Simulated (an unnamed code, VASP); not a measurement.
## LiF: VASP beside the unnamed code

One calculation is typed for both programs; each brings its own data sets and cutoff. How far apart do they land? The cell is taken from a series of runs on this material, whose earlier steps may have relaxed or scaled it; both programs get it as it stands.

Calculated with the unnamed code; plane waves, with VASP 6.6.1 beside it; relaxation of cell and atoms at LDA.

## Step 1: Starting point

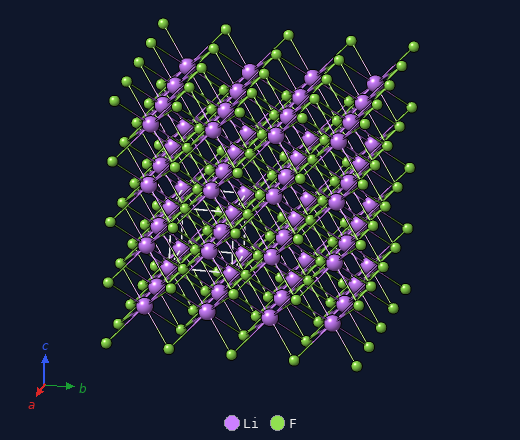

The starting structure, seen slightly off an axis (lithium purple, fluorine green). 3×3×3 cells are drawn. Some periodic images of atoms are drawn too.

Coordinates:

```xyz
2
Lattice="2.4660 0.0000 0.0000 0.0000 2.4660 0.0000 0.0000 0.0000 2.4660" Properties=species:S:1:pos:R:3 pbc="T T T"
Li    0.0000    0.0000    0.0000
F     1.2330    1.2330    1.2330
```

## Step 2: VASP: relaxation of cell and atoms, LDA

The relaxed volume is the usual yardstick between codes: its relative difference is about their pressure difference at one cell divided by the bulk modulus.

Lines of VASP's logs that name or quote its potential files are left out.

Input file INCAR:

```
SYSTEM = LiF
PREC = Accurate
ENCUT = 750
EDIFF = 1E-07
NELM = 120
ISMEAR = 0
SIGMA = 0.02
LREAL = .FALSE.
ALGO = Normal
GGA = PW92
NBANDS = 11
LORBIT = 11
LWAVE = .FALSE.
LCHARG = .FALSE.
ISIF = 3
IBRION = 2
NSW = 80
EDIFFG = -0.005
LASPH = .TRUE.
GGA_COMPAT = .FALSE.
NELMIN = 4
EFERMI = MIDGAP
KPAR = 2
```

Input file POSCAR:

```
LiF
1.0
    2.4659720000      0.0000000000      0.0000000000
    0.0000000000      2.4659720000      0.0000000000
    0.0000000000      0.0000000000      2.4659720000
Li F
1 1
Direct
    0.0000000000      0.0000000000      0.0000000000
    0.5000000000      0.5000000000      0.5000000000
```

Input file KPOINTS:

```
Automatic mesh
0
Gamma
8 8 8
0 0 0
```

The projector-augmented-wave data sets are Li_sv and F (LDA family, release 64).

On the command line:

```bash
> mpirun -np 2 vasp_std
```

Numbers of over 12 decimals in the logs are rounded to 6 here.

What it wrote:

```text
[banner, memory and clock lines left out]
running    2 mpi-ranks, on    1 nodes
 distrk:  each k-point on    1 cores,    2 groups
 distr:  one band on    1 cores,    1 groups

 POSCAR found type information on POSCAR LiF
 POSCAR found :  2 types and       2 ions
|                                                                             |
|               ----> ADVICE to this user running VASP <----                  |
|                                                                             |
|     You enforced a specific xc type in the INCAR file but a different       |
|     [... a line on the potential file left out ...]
|     I HOPE YOU KNOW WHAT YOU ARE DOING!                                     |
|                                                                             |

 LDA part: xc-table for (Slater(with rela. corr.)+PW92), standard interpolation
 POSCAR, INCAR and KPOINTS ok, starting setup
 FFT: planning ... GRIDC
 FFT: planning ... GRID_SOFT
 FFT: planning ... GRID
 WAVECAR not read
 entering main loop
       N       E                     dE             d eps       ncg     rms          rms(c)
DAV:   1     0.428380948881E+02    0.42838E+02   -0.68351E+03   778   0.123E+03
DAV:   2    -0.882795667365E+01   -0.51666E+02   -0.50742E+02   925   0.231E+02
DAV:   3    -0.104109222640E+02   -0.15830E+01   -0.15792E+01   972   0.355E+01
DAV:   4    -0.104327831740E+02   -0.21861E-01   -0.21850E-01   905   0.438E+00
DAV:   5    -0.104331108630E+02   -0.32769E-03   -0.32769E-03   944   0.424E-01    0.419E+00
DAV:   6    -0.994972533039E+01    0.48339E+00   -0.22262E+00   845   0.975E+00    0.132E+00
DAV:   7    -0.992998553101E+01    0.19740E-01   -0.18583E-02  1018   0.124E+00    0.775E-01
DAV:   8    -0.991956180108E+01    0.10424E-01   -0.13568E-02  1097   0.119E+00    0.994E-02
DAV:   9    -0.991955960824E+01    0.21928E-05   -0.62070E-04   887   0.257E-01    0.418E-02
DAV:  10    -0.991956524171E+01   -0.56335E-05   -0.39757E-05   928   0.528E-02    0.550E-03
DAV:  11    -0.991956473639E+01    0.50532E-06   -0.12345E-06  1060   0.974E-03    0.201E-03
DAV:  12    -0.991956468128E+01    0.55109E-07   -0.26822E-07   857   0.457E-03
   1 F= -.99195647E+01 E0= -.99195647E+01  d E =-.991956E+01
 curvature:   0.00 expect dE= 0.000E+00 dE for cont linesearch  0.000E+00
 trial: gam= 0.00000 g(F)=  0.000E+00 g(S)=  0.230E-03 ort = 0.000E+00 (trialstep = 0.100E+01)
 search vector abs. value=  0.230E-03
 bond charge predicted
       N       E                     dE             d eps       ncg     rms          rms(c)
DAV:   1    -0.992120638872E+01   -0.16417E-02   -0.27187E-02   782   0.148E+00    0.316E-01
DAV:   2    -0.991977570307E+01    0.14307E-02   -0.77758E-03   848   0.627E-01    0.608E-02
DAV:   3    -0.991974002615E+01    0.35677E-04   -0.57223E-05   897   0.749E-02    0.345E-02
DAV:   4    -0.991972244876E+01    0.17577E-04   -0.18559E-05  1100   0.363E-02    0.246E-03
DAV:   5    -0.991972244867E+01    0.86288E-10   -0.63148E-07   848   0.794E-03
   2 F= -.99197224E+01 E0= -.99197224E+01  d E =-.157767E-03
 trial-energy change:   -0.000158  1 .order   -0.000161   -0.000230   -0.000092
 step:   1.8623(harm=  1.6620)  dis= 0.00000  next Energy=    -9.919760 (dE=-0.195E-03)
 bond charge predicted
       N       E                     dE             d eps       ncg     rms          rms(c)
DAV:   1    -0.992084799966E+01   -0.11256E-02   -0.20225E-02   779   0.127E+00    0.272E-01
DAV:   2    -0.991978506073E+01    0.10629E-02   -0.57566E-03   845   0.540E-01    0.526E-02
DAV:   3    -0.991975847631E+01    0.26584E-04   -0.42187E-05   889   0.646E-02    0.298E-02
DAV:   4    -0.991974538645E+01    0.13090E-04   -0.13858E-05  1100   0.313E-02    0.212E-03
DAV:   5    -0.991974538740E+01   -0.95679E-09   -0.47205E-07   842   0.688E-03
   3 F= -.99197454E+01 E0= -.99197454E+01  d E =-.180706E-03
 curvature:  -0.75 expect dE=-0.321E-05 dE for cont linesearch -0.321E-05
 trial: gam= 0.00000 g(F)=  0.332E-62 g(S)=  0.425E-05 ort =-0.313E-04 (trialstep = 0.117E+01)
 search vector abs. value=  0.425E-05
 reached required accuracy - stopping structural energy minimisation
```

OUTCAR, selected parts (step 2):

```text
ion  position               nearest neighbor table
   1  0.000  0.000  0.000-   2 2.14   2 2.14   2 2.14   2 2.14   2 2.14   2 2.14   2 2.14   2 2.14

  LATTYP: Found a simple cubic cell.
 ALAT       =     2.4659720000

 Subroutine GETGRP returns: Found 48 space group operations
 (whereof 48 operations were pure point group operations)

The static configuration has the point symmetry O_h .

 Found     35 irreducible k-points:

   k-points           NKPTS =     35   k-points in BZ     NKDIM =     35   number of bands    NBANDS=     11

   dimension x,y,z NGX =    24 NGY =   24 NGZ =   24
   dimension x,y,z NGXF=    48 NGYF=   48 NGZF=   48

   ENCUT  =  750.0 eV  55.12 Ry    7.42 a.u.   5.51  5.51  5.51*2*pi/ulx,y,z

   NELECT =      10.0000    total number of electrons

 k-points in reciprocal lattice and weights: Automatic mesh
   0.00000000  0.00000000  0.00000000       0.002
   0.12500000  0.00000000  0.00000000       0.012
   0.25000000  0.00000000  0.00000000       0.012
   0.37500000  0.00000000  0.00000000       0.012
   0.50000000  0.00000000  0.00000000       0.006
   0.12500000  0.12500000  0.00000000       0.023
   0.25000000  0.12500000  0.00000000       0.047
   0.37500000  0.12500000  0.00000000       0.047
   0.50000000  0.12500000  0.00000000       0.023
[...]
0.50000000  0.50000000  0.37500000       0.012
   0.50000000  0.50000000  0.50000000       0.002

 average (electrostatic) potential at core
       1 -63.5622       2 -75.5098

 E-fermi :   4.8879

 k-point     1 :       0.0000    0.0000    0.0000
  band No.  band energies     occupation
      1     -40.8560      2.00000
      2     -20.2457      2.00000
      3      -0.1111      2.00000
      4      -0.1111      2.00000
      5      -0.1111      2.00000
      6       9.0667      0.00000
      7      19.8479      0.00000
      8      19.8479      0.00000
      9      22.6128      0.00000
     10      22.6128      0.00000
    ...

 k-point     2 :       0.1250    0.0000    0.0000
  band No.  band energies     occupation
      1     -40.8436      2.00000
      2     -20.1662      2.00000
      3      -0.7325      2.00000
      4      -0.0432      2.00000
      5      -0.0432      2.00000
      6       9.4013      0.00000
      7      18.1628      0.00000
      8      20.2339      0.00000
      9      22.5106      0.00000
     10      22.5106      0.00000
    ...

 k-point     3 :       0.2500    0.0000    0.0000
  band No.  band energies     occupation
      1     -40.8136      2.00000
      2     -19.9661      2.00000
      3      -2.0407      2.00000
      4       0.1247      2.00000
      5       0.1247      2.00000
      6       9.9198      0.00000
      7      16.5964      0.00000
      8      21.3900      0.00000
      9      22.2213      0.00000
     10      22.2213      0.00000
    ...

  Total        0.0076677      0.0076677      0.0076677      0.0000000      0.0000000      0.0000000
  in kB        0.8254969      0.8254969      0.8254969      0.0000000      0.0000000      0.0000000
  external PRESSURE =       0.8254969 kB  Pullay stress =       0.0000000 kB

  energy-cutoff  :      750.00
  volume of cell :       14.88
      direct lattice vectors                 reciprocal lattice vectors
     2.459729900  0.000000000 -0.000000000     0.406548703 -0.000000000 -0.000000000
     0.000000000  2.459729900  0.000000000    -0.000000000  0.406548703 -0.000000000
     0.000000000  0.000000000  2.459729900     0.000000000 -0.000000000  0.406548703

 POSITION                                       TOTAL-FORCE (eV/Angst)
 -----------------------------------------------------------------------------------
      0.00000      0.00000      0.00000         0.000000      0.000000      0.000000
      1.22986      1.22986      1.22986        -0.000000     -0.000000      0.000000
 -----------------------------------------------------------------------------------
    total drift:                                0.000000     -0.000000     -0.000000

  FREE ENERGIE OF THE ION-ELECTRON SYSTEM (eV)
  ---------------------------------------------------
  free  energy   TOTEN  =        -9.9197453874 eV

  energy  without entropy=       -9.9197453874  energy(sigma->0) =       -9.91974539

 reached required accuracy - stopping structural energy minimisation

 total charge
# of ion       s       p       d       tot
------------------------------------------
    1        2.012   0.061   0.000   2.073
    2        1.721   4.386   0.000   6.107
--------------------------------------------------
tot          3.733   4.447   0.000   8.180

[... 3 further parts left out ...]
```

CONTCAR:

```
LiF
   1.00000000000000
     2.4597299000667610    0.0000000000000000   -0.0000000000000000
     0.0000000000000000    2.4597299000667610    0.0000000000000000
     0.0000000000000000    0.0000000000000000    2.4597299000667610
  Li              F
     1     1
Direct
     0.0000000000000000    0.0000000000000000    0.0000000000000000
     0.5000000000000000    0.5000000000000000    0.5000000000000000
```

## Step 3: unnamed code: relaxation of cell and atoms, LDA

The unnamed code runs on its default PAW (the set named soft_2) files.

The same cell, functional (in two slightly different forms), mesh and smearing now go to the unnamed code, which takes its cutoff from its data sets.

Input file input.yaml:

```yaml
crystal:
  lattice:
    - [2.4659716441, 0.0, 0.0]
    - [0.0, 2.4659716441, 0.0]
    - [0.0, 0.0, 2.4659716441]
  atoms:
    - { symbol: Li, position: [0.0, 0.0, 0.0] }
    - { symbol: F, position: [0.5, 0.5, 0.5] }
kpoints:
  mp_grid: { grid: [8, 8, 8] }
hamiltonian:
  xc: lda
scf:
  occupations: { method: gaussian, width: 0.02 }
output:
  forces: true
  stress: true
  eigenvalues: true
  write_density: true
  write_potential: true
  elf: true
  volumetric_format: npy
relax:
  adjacent_minimum: "off"
  f_tol: 0.005
  max_steps: 80
  cell: { stress_tol: 0.05 }
```

On the command line:

```bash
> dft run input.yaml --threads 4 --pin off --max-ram 7168MiB --backend cpu --events-out ev --progress --plain --runs-dir out
```

What it wrote:

```text
Engine: dft, aarch64-unknown-linux-gnu
Pseudopotentials: kind: paw
Pseudopotential: Li, paw, valence charge 3, recommended cutoff 420 eV (normal), Li.paw
Pseudopotential: F, paw, valence charge 7, recommended cutoff 420 eV (normal), F.paw
Functional definition: SPW92
  exchange = slater_x
  correlation = pw_c
Crystal: 2 atoms, lattice volume = 14.996 Å³
Basis set: ecut = 420 eV, 257 PW (Γ)
Bands: 9, of which v1, the nominal top of the filled ones, is band 5 counted from 1 (4 counted from 0)
Symmetry: 48 space group operations
Space group: Pm-3m (ITA 221), of the structure as read, at distance tolerance 2.5e-5 Å
k-points: 35 of 512
Non-local potential: Li, projectors of the file, l = 0: 3, l = 1: 2, l = 2: 1
Non-local potential: F, projectors of the file, l = 0: 2, l = 1: 2, l = 2: 1
PAW form: soft (Blöchl's): semilocal exchange-correlation on the pseudo side does not see the compensation charge
PAW frozen core: F, regenerated for the run's functional, and the local potential with it (the file was generated under x = pbe(κ = 0.804, μ = 0.219515), c = pbe(β = 0.066725))
PAW one-centre angular grid: Li, 110 points (default); XC on 64 Gauss nodes
PAW one-centre angular grid: F, 110 points (default); XC on 64 Gauss nodes
Initial density: superposition of atomic densities (neutral atoms: chi_scale 0, normalization atom), corrected by the library's trained network
Initial wavefunctions: pseudopotential atomic-orbital guess
Functional: x = slater, c = lda
SCF iter   1: F=—  HF=-998.130713 eV  |F-HF|=—  |Δ(HF+E_count)|=         —  Δρ=2.21e-2  dr2=5.09e-2  ethr=1.77e-3  ⟨swp⟩=5.1  Hψ=1951  notcnv=0
preconditioner: auto → none  [insulator: Δε(μ)=8.049 eV  Ē_g=22.305 eV  σ=0.020 eV  W_gap=1.00  n_scr=6 (ndim 8)  ℏωp=27.1 eV  f_vac=0.000  D(μ)=0.00/eV (n_scr^D=0)  ε∞_Penn≈2.5]
SCF iter   2: F=—  HF=-998.111932 eV  |F-HF|=—  |Δ(HF+E_count)|=   1.88e-2  Δρ=9.67e-3  dr2=5.25e-3  ethr=5.09e-4  ⟨swp⟩=2.8  Hψ=853  notcnv=0
SCF iter   3: F=—  HF=-998.109511 eV  |F-HF|=—  |Δ(HF+E_count)|=   2.42e-3  Δρ=2.11e-3  dr2=3.72e-4  ethr=5.25e-5  ⟨swp⟩=2.3  Hψ=573  notcnv=0
SCF iter   4: F=—  HF=-998.109169 eV  |F-HF|=—  |Δ(HF+E_count)|=   3.42e-4  Δρ=3.93e-4  dr2=7.25e-6  ethr=3.72e-6  ⟨swp⟩=2.1  Hψ=568  notcnv=0
SCF iter   5: F=—  HF=-998.109160 eV  |F-HF|=—  |Δ(HF+E_count)|=   8.50e-6  Δρ=4.91e-5  dr2=3.11e-7  ethr=7.25e-8  ⟨swp⟩=3.0  Hψ=490  notcnv=0
SCF iter   6: F=-998.109160 eV  HF=-998.109160 eV  |F-HF|=2.24e-10  |Δ(HF+E_count)|=   1.17e-7  Δρ=1.92e-6  dr2=4.16e-10  ethr=1.00e-9  ⟨swp⟩=6.6  Hψ=1429  notcnv=0
SCF 1 converged in 6 iterations: F = -998.109160 eV  dr2 = 4.16e-10
  greatest PAW one-centre occupation: 1.000 electrons in one spin orbital (limit 2), on the Li atom at site 0 (counted from 0), in its partial waves of l = 0
relax step   1: F+E_penalty+E_count = -998.10916033 eV  Δ(F+E_penalty+E_count) = +0.000e0 eV  max|allowed force component| = 5.403e-30 eV/Å  Δτ_max = 0.0000 Å  P = -0.015 GPa  Ω = 14.996 Å³  (6 SCF iters, dr2 threshold 1.00e-7 eV, accepted)
Initial density: handed on by an earlier stage of this run
Initial wavefunctions: pseudopotential atomic-orbital guess (no wavefunctions were taken with the density)
iter 1 solved again at ethr=5.89e-6 eV; its pass at ethr=3.10e-3 eV (dr2=5.89e-4 eV) is discarded
SCF iter   1: F=—  HF=-998.109160 eV  |F-HF|=—  |Δ(HF+E_count)|=         —  Δρ=3.31e-6  dr2=6.17e-10  ethr=5.89e-6  ⟨swp⟩=1.4  Hψ=2552  notcnv=0
eigensolver tolerance schedule: the retry pair's looser diagonalisation over-reported the residual by 955077.47 of it (diagonalisation noise at an unbounded share of the residual, at the tolerance the schedule requests for it); recorded, not acted on — ethr = c·dr2/N_el stays at c = 1.0e-1
preconditioner: auto → none  [insulator: Δε(μ)=8.295 eV  Ē_g=22.531 eV  σ=0.020 eV  W_gap=1.00  n_scr=6 (ndim 8)  ℏωp=27.1 eV  f_vac=0.000  D(μ)=0.00/eV (n_scr^D=0)  ε∞_Penn≈2.4]
SCF iter   2: F=—  HF=-998.109160 eV  |F-HF|=—  |Δ(HF+E_count)|=   5.21e-7  Δρ=2.81e-6  dr2=3.34e-10  ethr=6.17e-12  ⟨swp⟩=3.1  Hψ=589  notcnv=0
SCF iter   3: F=—  HF=-998.109160 eV  |F-HF|=—  |Δ(HF+E_count)|=  1.18e-10  Δρ=1.21e-6  dr2=6.45e-11  ethr=3.34e-12  ⟨swp⟩=2.3  Hψ=429  notcnv=0
SCF iter   4: F=-998.109160 eV  HF=-998.109160 eV  |F-HF|=2.39e-12  |Δ(HF+E_count)|=  2.11e-11  Δρ=2.65e-7  dr2=3.71e-12  ethr=1.00e-12  ⟨swp⟩=2.7  Hψ=1115  notcnv=0
SCF 2 converged in 4 iterations: F = -998.109160 eV  dr2 = 3.71e-12
relax step   2: F+E_penalty+E_count = -998.10916033 eV  Δ(F+E_penalty+E_count) = -1.165e-10 eV  max|allowed force component| = 1.586e-30 eV/Å  Δτ_max = 0.0000 Å  P = -0.016 GPa  Ω = 14.996 Å³  stress off target by 1.55e-2 GPa  SCF on the basis re-selected at this cell (its energy is not comparable with the rows above)  (4 SCF iters)
basis re-selected at this cell: Δ(F+E_penalty+E_count) = -1.165e-10 eV, ΔP = -0.000 GPa vs the last step (what re-selecting the basis moved, of the pressure what is left beyond the Pulay correction that the steps carried, after the strain that the cell walked since its last selection, with what the two solves' SCF thresholds leave and, on support functions, any second-order correction that the steps lacked; it is no  [...]
SCF converged after 4 iterations
Free energy (F): -998.109160 eV
Harris-Foulkes:  -998.109160 eV  (|F-HF|=2.39e-12)
Internal energy: -998.109160 eV  (E = F + TS)
E sigma→0 (E₀):  -998.109160 eV
Fermi energy:    6.853007 eV
--- Per-component energies (eV) ---
  E_band       = -108.476161
  E_kinetic    = 229.359449
  E_local      = -605.575054  (includes V_loc(G=0)·N_el)
  E_nonlocal   = 42.869499
  E_hartree    = 210.073674
  E_xc         = -89.935827
  E_vxc        = -116.547324  (∫ρ·V_xc dr)
  E_paw        = -206.207442  (= ΣΔE_a)
  E_vpaw       = -78.731999  (= ΣTr[D̂ρ^β])
  E_aug_tail   = 0.001941  (compensation charges beyond the density's cutoff)
  E_ewald      = -578.808652
  E_core_change = 0.113252  (= ΣΔE_core)
  E_smearing   = -0.000000  (= −TS)
  E_closure    = -0.000000  (closes the sum)
  Σ components = -998.109160   (vs F -998.109160, Δ=0.00e0)
--- Forces (eV/Å), atoms counted from 1 ---
  atom   1  Li     0.00000000     0.00000000    -0.00000000
  atom   2  F      0.00000000    -0.00000000    -0.00000000
  max |Σ_I F_I| component: 3.14e-30 eV/Å
--- Stress (GPa, compression-positive) ---
       -0.015530      -0.000000      -0.000000
       -0.000000      -0.015530       0.000000
        0.000000       0.000000      -0.015530
  P = ⅓ Tr σ = -0.0155 GPa (-0.155 kbar)
--- Band table (eV; the first three rows and the last of 35) ---
  k-point 0: bands = ["-38.8181", "-18.2245", "1.8990", "1.8990", "1.8990", "11.0006", "21.8142", "21.8142", "24.5017"]
  k-point 1: bands = ["-38.8061", "-18.1467", "1.2818", "1.9643", "1.9643", "11.3359", "20.1100", "22.1973", "24.4027"]
  k-point 2: bands = ["-38.7770", "-17.9512", "-0.0147", "2.1295", "2.1295", "11.8639", "18.5322", "23.3451", "24.1250"]
  k-point 34: bands = ["-38.6128", "-16.3515", "0.0305", "0.0305", "0.0305", "13.6598", "13.6598", "13.6598", "28.0996"]
--- Relaxed structure (1 steps of the walk, 1 accepted, 1 SCFs on fresh bases) ---
  F+E_penalty+E_count = -998.10916033 eV   max|allowed force component| = 1.586e-30 eV/Å   (the final SCF, on the basis selected at the relaxed cell)
  cell:  # Å, volume = 14.9956 Å³
    - [2.4659716441, 0.0, 0.0]
    - [0.0, 2.4659716441, 0.0]
    - [0.0, 0.0, 2.4659716441]
  atoms:
    - { symbol: Li, position: [0.0, 0.0, 0.0] }
    - { symbol: F, position: [0.5, 0.5, 0.5] }
```

It took 1.1 s on 4 threads of Arm Neoverse N1, shared host; peak memory 0.26 GiB.

## Step 4: Differences

Known differences besides the PAW data sets themselves: the cutoff is 420 eV in the unnamed code and 750 eV in VASP; the unnamed code makes its cores anew for this functional, VASP keeps those of its LDA data sets; the unnamed code adds a Pulay correction to the stress that steers its cell, VASP none. Total energies have different zeros and are not compared.

Both answers:

| quantity | unnamed code | VASP | difference |
| --- | --- | --- | --- |
| volume (Å³) | 15.00 | 14.88 | +0.76 % |
| edge a after relaxation, in the typed setting (Å) | 2.466 | 2.460 | +0.26 % |

[end of part 1 of 2]

[Lines on the potential files, build, host, timing and source positions are cut from VASP's logs without a mark.]

[Logs are printed without paths, hosts, clocks, repeated set-up lines and the standing remarks that a program may print on its own settings, such as how far it seeks lower states.]

[Hosts, paths, dates, database ids (printed as entryN), source tags and the programs' standing remarks are cut or masked in the printed files.]
